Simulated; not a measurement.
# Monolayer Bi2TeSe2: surface electronic structure, part 2 of 4

Wanted: the bands by layer, the work function or ionisation potential, and valence spectra of monolayer Bi2TeSe2. Spin–orbit coupling is left out of the bands unless a step names it.

DFT, LDA, plane-wave PAW, default files, scalar-relativistic.

So far, gap on the k-mesh (eV): step 2 (the crystal that the slab is cut from) 0.491.

### Step 3. Relaxing the atoms

System of this step: Bi2TeSe2. The cell holds 5 atoms: 2 Se, 2 Bi and 1 Te. Cell: a = 4.244 Å, b = 4.244 Å, c = 22.101 Å, α = 90.0°, β = 90.0°, γ = 120.0°. It derives from Bi2TeSe2. How the cell was made: sheets cut from a layered crystal; 1 sheet. Regions: L1, 1 atom (1 Se); L2, 1 atom (1 Bi); L3, 1 atom (1 Se); rest, 2 atoms (1 Bi and 1 Te). Vacuum lies along c.

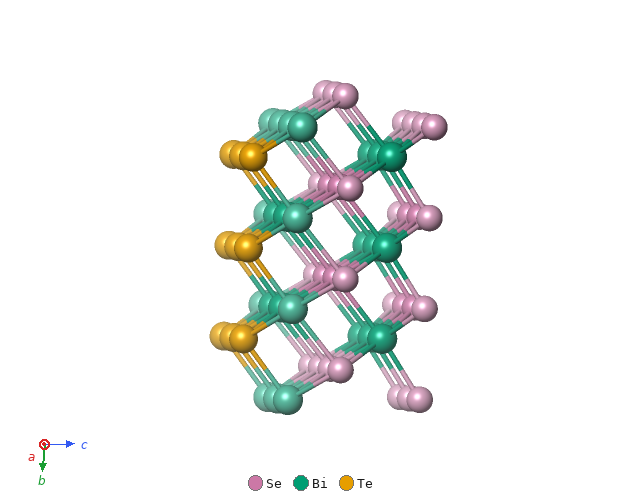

The cell of this step (selenium pink, bismuth teal, tellurium orange). 2×2×1 cells are drawn. Some periodic images of atoms are drawn too.

The cut or typed positions aren't at rest, and spectra shift with geometry, so the relaxation comes first. A dipole correction cancels the field between unlike faces. A dispersion term is on. Its parameters are those fitted for PBE, a rough choice beside LDA, which binds strongly by itself.

input.yaml reads:

```yaml
crystal:
  lattice:
    - [4.243621122, 0.0, 0.0]
    - [-2.121810561, 3.675083696, 0.0]
    - [0.0, 0.0, 22.1014083931]
  atoms:
    - { symbol: Se, position: [0.333333333, 0.666666667, 0.66065511] }
    - { symbol: Bi, position: [0.0, 0.0, 0.592243223] }
    - { symbol: Se, position: [0.666666667, 0.333333333, 0.507357606] }
    - { symbol: Bi, position: [0.333333333, 0.666666667, 0.420319278] }
    - { symbol: Te, position: [0.0, 0.0, 0.33934489] }
kpoints:
  mp_grid: { grid: [6, 6, 1] }
scf:
  occupations: { method: fermi_dirac, width: 0.02 }
  n_extra_bands: 8
hamiltonian:
  xc: lda
  pseudopotentials: { kind: paw }
  dispersion: d3bj
output:
  forces: true
  write_potential: true
  volumetric_format: []
efield:
  axis: 3
  dipole_correction: true
relax:
  f_tol: 0.03
  max_steps: 45
```

Started as:

```sh
> dft run input.yaml --threads 2 --pin off --max-ram 6144MiB --backend cpu --events-out ev --progress --plain --runs-dir out
```

Numbers of over 12 decimals in the logs are rounded to 6 here.

The program printed:

```text
Warning: the engine holds no damping parameters fitted to this dispersion correction and functional, so the run takes those fitted to pbe (hamiltonian.dispersion, under Limitations)
[...]
Crystal: 5 atoms, lattice volume = 344.686 Å³
Basis set: ecut = 420 eV, 6715 PW (Γ)
Bands: 47, of which v1, the nominal top of the filled ones, is band 39 counted from 1 (38 counted from 0)
Symmetry: 6 space group operations
[...]
k-points: 7 of 36 (time reversal used)
[...]
SCF iter   1: F=—  HF=-41768.346863 eV  |F-HF|=—  |Δ(HF+E_count)|=         —  Δρ=2.98e-3  dr2=6.67e-2  ethr=1.77e-3  p=-0.079 e·Å  D=-4.13e-2 V/Å  ΔV_dip=0.91 eV  dr2_dipole=2.94e-2  V_vac-E_F(+/−)=6.05/5.14 eV  ⟨swp⟩=9.9  Hψ=1544  notcnv=0  defer=1
efield: sawtooth ramp at fractional position 0.9500 (placed from the atoms, in the widest stretch of the axis that holds none; the zero of the levels goes with the place), width 0.1000; the density the first Hamiltonian is built on has a dipole p = -0.079 e·Å; the dipole correction subtracts the counter field D = -4.13e-2 V/Å, which shifts the + side's vacuum level by +0.91 eV against the − side's; the planar-averaged density in the ramp window peaks in size at 3.2e-5 e/Å³
[...]
SCF iter   2: F=—  HF=-41768.376185 eV  |F-HF|=—  |Δ(HF+E_count)|=   2.93e-2  Δρ=3.14e-3  dr2=4.81e-1  ethr=8.56e-5  p=-0.006 e·Å  D=-2.96e-3 V/Å  ΔV_dip=0.07 eV  dr2_dipole=2.74e-1  V_vac-E_F(+/−)=5.62/5.55 eV  ⟨swp⟩=3.1  Hψ=521  notcnv=0  defer=11
[...]
SCF iter   7: F=-41768.337708 eV  HF=-41768.337708 eV  |F-HF|=1.05e-7  |Δ(HF+E_count)|=   1.19e-5  Δρ=2.86e-5  dr2=2.67e-6  ethr=2.88e-8  p=-0.053 e·Å  D=-2.76e-2 V/Å  ΔV_dip=0.61 eV  dr2_dipole=1.41e-7  V_vac-E_F(+/−)=5.88/5.27 eV  ⟨swp⟩=11.7  Hψ=2871  notcnv=0
SCF 1 converged in 7 iterations: F = -41768.337708 eV  dr2 = 2.67e-6
[...]
relax step   1: F+E_penalty+E_count = -41768.33770778 eV  Δ(F+E_penalty+E_count) = +0.000e0 eV  max|allowed force component| = 4.159e-1 eV/Å  Δτ_max = 0.0000 Å  (7 SCF iters, dr2 threshold 2.25e-5 eV, accepted)
[...]
iter 1 solved again at ethr=8.29e-5 eV; its pass at ethr=3.10e-3 eV (dr2=6.47e-2 eV) is discarded
SCF iter   1: F=—  HF=-41768.440451 eV  |F-HF|=—  |Δ(HF+E_count)|=         —  Δρ=3.58e-3  dr2=6.62e-2  ethr=8.29e-5  p=-0.053 e·Å  D=-2.76e-2 V/Å  ΔV_dip=0.61 eV  dr2_dipole=1.10e-2  V_vac-E_F(+/−)=5.98/5.37 eV  ⟨swp⟩=2.1  Hψ=1346  notcnv=0  defer=11
efield: sawtooth ramp at fractional position 0.9500 (handed on by an earlier solve), width 0.1000; the density the first Hamiltonian is built on has a dipole p = -0.053 e·Å; the dipole correction subtracts the counter field D = -2.76e-2 V/Å, which shifts the + side's vacuum level by +0.61 eV against the − side's; the planar-averaged density in the ramp window peaks in size at 6.3e-6 e/Å³
[...]
SCF iter   2: F=—  HF=-41768.447507 eV  |F-HF|=—  |Δ(HF+E_count)|=   7.06e-3  Δρ=2.72e-3  dr2=2.27e-1  ethr=8.29e-5  p=-0.008 e·Å  D=-4.38e-3 V/Å  ΔV_dip=0.10 eV  dr2_dipole=1.08e-1  V_vac-E_F(+/−)=5.75/5.65 eV  ⟨swp⟩=3.1  Hψ=455  notcnv=0  defer=11  recentre
[...]
SCF iter   7: F=-41768.428330 eV  HF=-41768.428329 eV  |F-HF|=2.61e-7  |Δ(HF+E_count)|=   4.47e-6  Δρ=3.36e-5  dr2=3.64e-6  ethr=1.39e-8  p=-0.039 e·Å  D=-2.06e-2 V/Å  ΔV_dip=0.45 eV  dr2_dipole=3.05e-8  V_vac-E_F(+/−)=5.93/5.48 eV  ⟨swp⟩=12.1  Hψ=3188  notcnv=0
SCF 2 converged in 7 iterations: F = -41768.428330 eV  dr2 = 3.64e-6
relax step   2: F+E_penalty+E_count = -41768.42832975 eV  Δ(F+E_penalty+E_count) = -9.062e-2 eV  max|allowed force component| = 1.334e-1 eV/Å  Δτ_max = 0.1966 Å  (7 SCF iters, dr2 threshold 1.08e-5 eV, accepted)
SCF iter   1: F=—  HF=-41768.431058 eV  |F-HF|=—  |Δ(HF+E_count)|=         —  Δρ=3.32e-4  dr2=1.98e-3  ethr=4.82e-6  p=-0.039 e·Å  D=-2.06e-2 V/Å  ΔV_dip=0.45 eV  dr2_dipole=3.84e-4  V_vac-E_F(+/−)=5.93/5.47 eV  ⟨swp⟩=3.7  Hψ=733  notcnv=0  defer=11
[...]
SCF iter   6: F=-41768.430586 eV  HF=-41768.430586 eV  |F-HF|=4.01e-8  |Δ(HF+E_count)|=   3.13e-7  Δρ=9.01e-6  dr2=2.61e-7  ethr=1.43e-9  p=-0.042 e·Å  D=-2.20e-2 V/Å  ΔV_dip=0.49 eV  dr2_dipole=2.93e-9  V_vac-E_F(+/−)=5.95/5.47 eV  ⟨swp⟩=11.7  Hψ=2742  notcnv=0
SCF 3 converged in 6 iterations: F = -41768.430586 eV  dr2 = 2.61e-7
  Residual-converged pass: ⟨swp⟩=1.0  Hψ=357  notcnv=0  max |occ|·‖R‖ = 6.9e-9 eV (tolerance 1.0e-8 eV)  dr2=2.61e-7  dr2_onsite=2.85e-8  max |Δocc| = 2.6e-17
relax step   3: F+E_penalty+E_count = -41768.43058596 eV  Δ(F+E_penalty+E_count) = -2.256e-3 eV  max|allowed force component| = 1.546e-2 eV/Å  Δτ_max = 0.0182 Å  (6 SCF iters, dr2 threshold 1.11e-6 eV, accepted)
[...]
SCF iter   4: F=-41768.430586 eV  HF=-41768.430586 eV  |F-HF|=1.98e-8  |Δ(HF+E_count)|=   6.41e-8  Δρ=9.29e-7  dr2=1.87e-8  ethr=1.28e-10  p=-0.042 e·Å  D=-2.20e-2 V/Å  ΔV_dip=0.49 eV  dr2_dipole=4.16e-9  V_vac-E_F(+/−)=5.95/5.47 eV  ⟨swp⟩=8.3  Hψ=2134  notcnv=0
SCF 4 converged in 4 iterations: F = -41768.430586 eV  dr2 = 1.87e-8
relax step   4: F+E_penalty+E_count = -41768.43058597 eV  Δ(F+E_penalty+E_count) = -4.773e-9 eV  max|allowed force component| = 1.539e-2 eV/Å  Δτ_max = 0.0000 Å  (4 SCF iters, accepted)
NSCF: frozen V_eff on 7 k-points
the band table was solved once a step of the walk had ended and its energy, with any forces and stress, was formed, with the checks that follow a solve (1691 applications of the Hamiltonian). They found nothing against the state; the energy, forces and stress were not computed again (output.eigenvalues in the input reference)
WARN: The output density's exchange-correlation potential varies sharply where the density is thin. Do not read a vacuum level from v_tot or v_xc, or from such a field of the output density. On a cell that repeats whose density bears no net charge and no dipole along the vacuum's axis use v_es (v_loc + v_h of the components); under efield.dipole_correction with no amplitude use v_es + v_field, which holds any externa [...]
SCF converged after 4 iterations
Free energy (F): -41768.430586 eV
[...]
Internal energy: -41768.430586 eV  (E = F + TS)
E sigma→0 (E₀):  -41768.430586 eV
Fermi energy:    0.509012 eV
Dipole field:    D = -0.021905 V/Å  (p = -0.041725 e·Å, saw-weighted, corrected)
Work function:   Φ+ = 5.9502 eV   Φ− = 5.4660 eV
Levels:          The Fermi level and band energies are counted from a zero that moves with the ramp; work functions are not
[...]
--- Forces (eV/Å), atoms counted from 1 ---
  atom   1  Se     0.00000000    -0.00000000     0.00712280
  atom   2  Bi     0.00000000     0.00000000    -0.01537808
  atom   3  Se     0.00000000    -0.00000000     0.00166597
  atom   4  Bi    -0.00000000     0.00000000     0.00102942
  atom   5  Te     0.00000000     0.00000000     0.00559575
  max |Σ_I F_I| component: 3.59e-5 eV/Å
--- Band table (eV; the first three rows and the last of 7) ---
  k-point 0: bands = [... 35 lower, -0.4593, -0.3347, -0.1646, -0.1646, 0.8344, 2.0433, 2.0433, 2.6498, ... 4 higher]
  k-point 1: bands = [... 35 lower, -0.8498, -0.2366, -0.2144, 0.1450, 1.5905, 2.4792, 2.5338, 2.9891, ... 4 higher]
  k-point 2: bands = [... 35 lower, -1.3223, -0.6469, -0.3889, -0.0051, 1.8361, 2.9391, 3.2705, 3.6374, ... 4 higher]
  k-point 6: bands = [... 35 lower, -1.8532, -0.9345, -0.0556, 0.0244, 2.6266, 3.3971, 3.4484, 4.7313, ... 4 higher]
--- Relaxed structure (4 steps of the walk, 4 accepted, 0 SCFs on fresh bases) ---
  F+E_penalty+E_count = -41768.43058597 eV   max|allowed force component| = 1.539e-2 eV/Å
  atoms:
    - { symbol: Se, position: [0.333333, 0.666667, 0.652802] }
    - { symbol: Bi, position: [7.401486829111084e-18, -1.184237894467231e-17, 0.587324] }
    - { symbol: Se, position: [0.666667, 0.333333, 0.506195] }
    - { symbol: Bi, position: [0.333333, 0.666667, 0.426182] }
    - { symbol: Te, position: [7.401486829111084e-18, -1.184237894467231e-17, 0.347418] }
```

It took 20 s on 2 threads of Arm Neoverse V1, shared host; peak memory 0.54 GiB.

Step by step:

| step | energy less that of the first step (eV) | largest force component (eV/Å) |
| --- | --- | --- |
| 1 | 0.0000 | 0.4159 |
| 2 | -0.0906 | 0.1334 |
| 3 | -0.0929 | 0.0155 |
| 4 | -0.0929 | 0.0154 |

The run keeps the 6 symmetry operations that it works with, so distortions that break them were not tested.

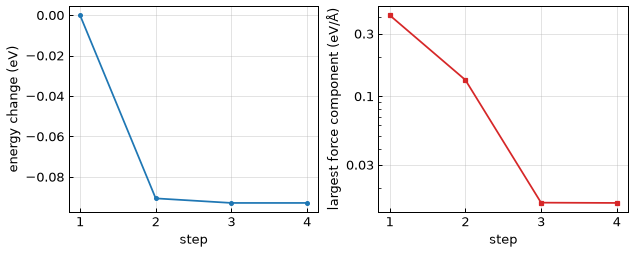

Energy and largest force along the relaxation.

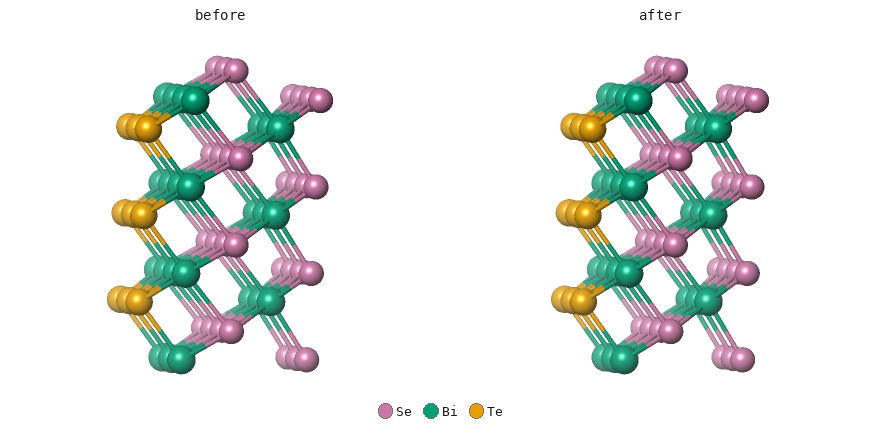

Before and after, at one scale.

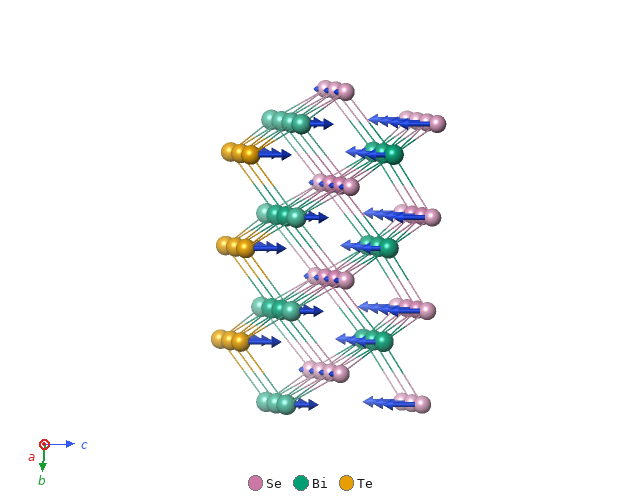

Displacements in the relaxation, exaggerated; the longest in the cell stands for 0.18 Å. 2×2×1 cells are drawn. Some periodic images of atoms are drawn too.

The atoms that moved most (Å):

| atom | dx | dy | dz | length |
| --- | --- | --- | --- | --- |
| Te5 | 0.000 | 0.000 | 0.178 | 0.178 |
| Se1 | 0.000 | 0.000 | -0.174 | 0.174 |
| Bi4 | 0.000 | 0.000 | 0.130 | 0.130 |
| Bi2 | 0.000 | 0.000 | -0.109 | 0.109 |
| Se3 | 0.000 | 0.000 | -0.026 | 0.026 |

The relaxed structure:

```xyz
5
Lattice="4.2436 0.0000 0.0000 -2.1218 3.6751 0.0000 0.0000 0.0000 22.1014" Properties=species:S:1:pos:R:3
Se    0.0000    2.4501   14.4278
Bi    0.0000    0.0000   12.9807
Se    2.1218    1.2250   11.1876
Bi    0.0000    2.4501    9.4192
Te    0.0000    0.0000    7.6784
```

This step gave:

* free energy: -41768.4306 eV
* Fermi energy: 0.5090 eV
* gap on the k-mesh: 0.6894 eV
* ionisation potential, upper face: 6.315 eV
* upper vacuum level less the lowest empty level (Kohn–Sham affinity): 5.626 eV
* ionisation potential, lower face: 5.830 eV

The relaxation ends 19 meV an atom lower, with a largest force component of 0.015 eV/Å.

[end of part 2 of 4]

[Logs are printed without paths, hosts, clocks, repeated set-up lines and the standing remarks that a program may print on its own settings, such as how far it seeks lower states.]

[Hosts, paths, dates, database ids (printed as entryN), source tags and the programs' standing remarks are cut or masked in the printed files.]

[Maps of the electrostatic potential energy from the program leave out the sawtooth potential of an applied field or a dipole correction, so their vacuum need not be flat; work functions include it.]
